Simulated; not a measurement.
# Run report: CH$_{6}$AlClO, single-point calculation

The run: single-point calculation of CH$_{6}$AlClO. Method and program: RKS PBE0-D4/def2-TZVPP.

The geometry is the product side of a reaction. The reaction was set up to form Al1–Cl6 and H2–H5 and to break Al1–H2 and H5–Cl6 (atoms counted from 1 in the order of the input); sticks are drawn by distance alone. The geometry comes from this level: PBE0-D4/def2-TZVP.

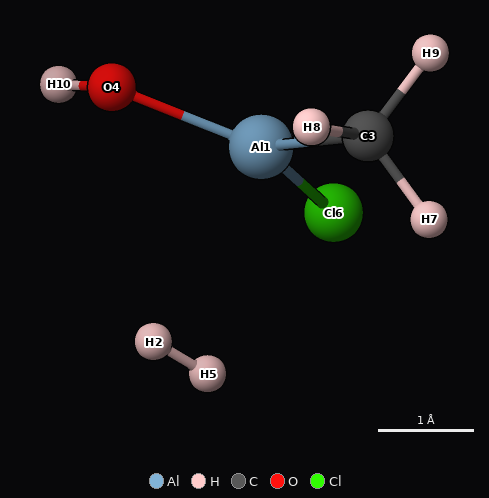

The structure as given in the input (ball-and-stick view, seen at a tilt; atoms are numbered from 1 in the order of the input). Sticks mark near contacts. Bond lengths as drawn: Al–C 1.93 Å, Al–Cl 2.11 Å, Al–O 1.69 Å, C–H 1.09 Å, H–H 0.75 Å and H–O 0.96 Å.

## Input
```yaml
crystal:
  periodic: [false, false, false]
  atoms:
    - {symbol: Al, position_ang: [-0.382941, -0.507166, 0.201273]}
    - {symbol: H, position_ang: [0.925578, 1.087586, 1.537261]}
    - {symbol: C, position_ang: [0.258895, 0.165349, -1.490085]}
    - {symbol: O, position_ang: [-1.689246, 0.234524, 0.981064]}
    - {symbol: H, position_ang: [1.452373, 0.552417, 1.497262]}
    - {symbol: Cl, position_ang: [0.361509, -2.307980, 1.011299]}
    - {symbol: H, position_ang: [1.343642, 0.063521, -1.574509]}
    - {symbol: H, position_ang: [-0.003915, 1.217400, -1.623471]}
    - {symbol: H, position_ang: [-0.182560, -0.394204, -2.320218]}
    - {symbol: H, position_ang: [-2.083337, -0.111348, 1.780224]}
basis:
  gaussian: {orbitals: def2-TZVPP}
hamiltonian: {xc: pbe0, dispersion: d4}
output: {orbitals: {seedname: orbitals}}
```

Run on 4 threads of Intel Xeon @ 2.50GHz, 180 GiB of memory available, shared host.

Run as:
```bash
dft run in.yaml --threads 4 --pin off --events-out ev --progress --plain --max-ram 9574MiB
```

## Log
```
Functional definition: PBE0
  name "PBE0"
  cite "Adamo & Barone, J. Chem. Phys. 110, 6158 (1999) doi:10.1063/1.478522"
  cite "Perdew, Burke & Ernzerhof, Phys. Rev. Lett. 77, 3865 (1996) doi:10.1103/PhysRevLett.77.3865"
  parent pbe
  parameter a = 0.25
  parameter kappa = 0.804
  parameter beta = 0.06672455060314922
  exchange = (1 - a)*pbe_x(kappa = kappa, mu = beta*pi^2/3) + a*exact_x
  correlation = pbe_c(beta = beta)
1310 factors; their error is unknown
mean field evaluation 1: about -22285.2655 eV, gradient 7.5e1 eV
mean field evaluation 2: about -22270.5250 eV, gradient 1.1e2 eV
mean field evaluation 4: about -22295.7534 eV, gradient 5.5e0 eV
mean field evaluation 8: about -22295.8207 eV, gradient 5.9e-2 eV
mean field evaluation 16: about -22295.8637 eV, gradient 1.8e-5 eV
mean field -22295.86367528 eV, -819.3578773874 hartree, gradient 1.8e-5 eV, S^2 0.000000; 0 other end points of the search recorded, 0 dependent functions left out
reference -22295.86370828 eV, -819.3578786001 hartree; 25, 25 occupied and 205, 205 virtual orbitals, 1310 factors
Total energy: -22296.02081592 eV, -819.3636521992 hartree
```

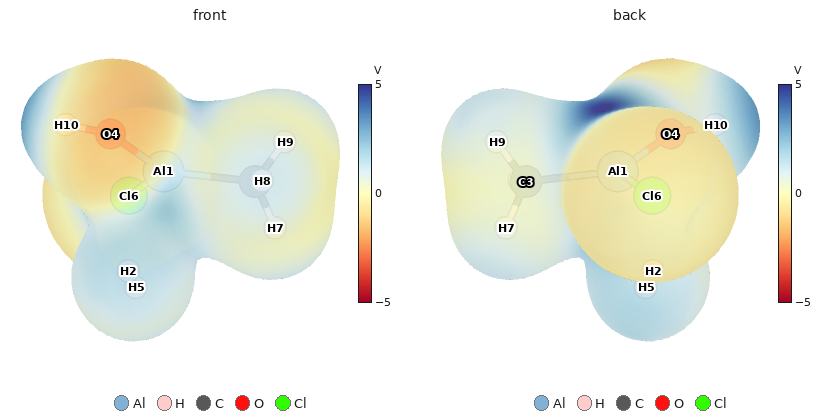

The electrostatic potential painted on the density surface at 0.004 e/bohr³, seen face on and from behind; red is negative and blue positive.

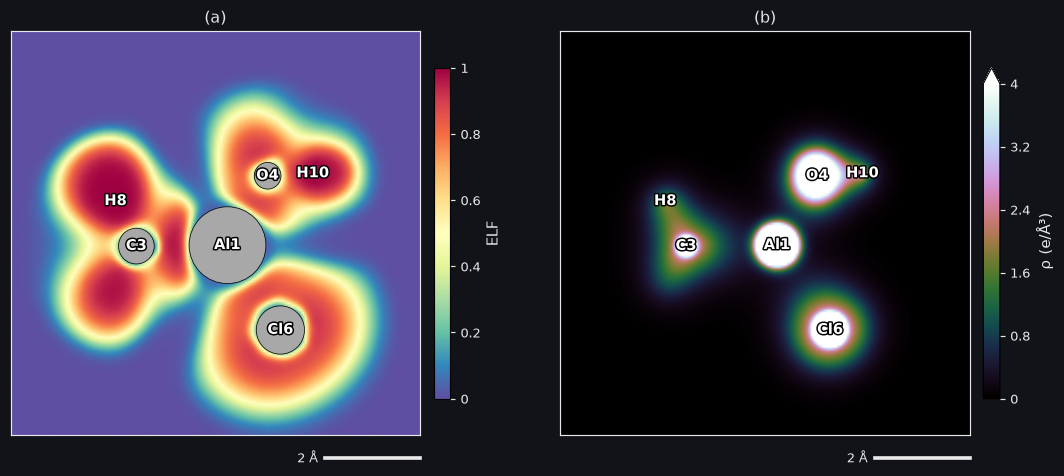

(a) ELF; (b) electron density on the plane of atoms Al1, O4 and H10. Grey discs, where drawn, cover atomic cores. The section cuts through Al, C, O, Cl and H sites. Al–O (1.69 Å): ρ is about 0.92 e/Å³ halfway; the ELF peaks at about 0.85 in the valence shell of O, 0.6 Å from its nucleus, and is about 0.45 at the midpoint. Al–Cl (2.11 Å): ρ is about 0.72 e/Å³ halfway; the ELF peaks at about 0.85 in the valence shell of Cl, 0.9 Å from its nucleus, and is about 0.80 at the midpoint.

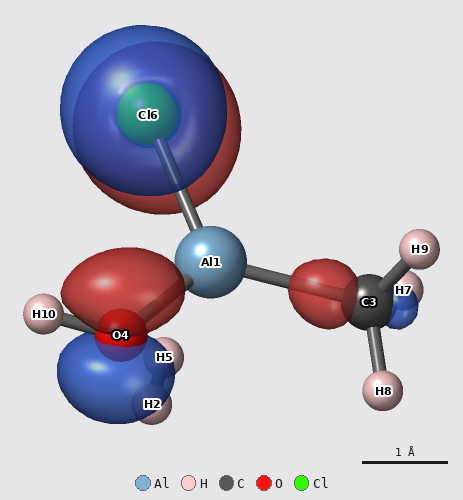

One frontier orbital at ±0.15 Å⁻³ᐟ² (red and blue are the two phases), seen from the side. The HOMO−1, at −9.07 eV.

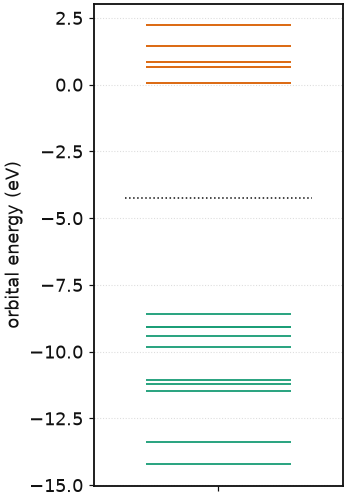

Orbital energies near the frontier; the dotted line parts filled from empty levels, and levels within 0.02 eV of each other stand side by side. Highest filled −8.59 eV, lowest empty 0.06 eV, 8.65 eV apart.

## Results in brief

```json
{"quantity": "outcome", "value": "converged"}
{"quantity": "total energy", "value": "−22296.0208 eV"}
{"quantity": "mean-field energy", "value": "−22295.8637 eV"}
{"quantity": "dispersion energy", "value": "−0.1571 eV"}
{"quantity": "SCF solution under orbital rotations", "value": "stable"}
{"quantity": "HOMO", "value": "−8.59 eV"}
{"quantity": "LUMO", "value": "0.06 eV"}
{"quantity": "wall time", "value": "4.9 s (CPU time 16 s)"}
{"quantity": "peak memory", "value": "0.53 GiB"}
```
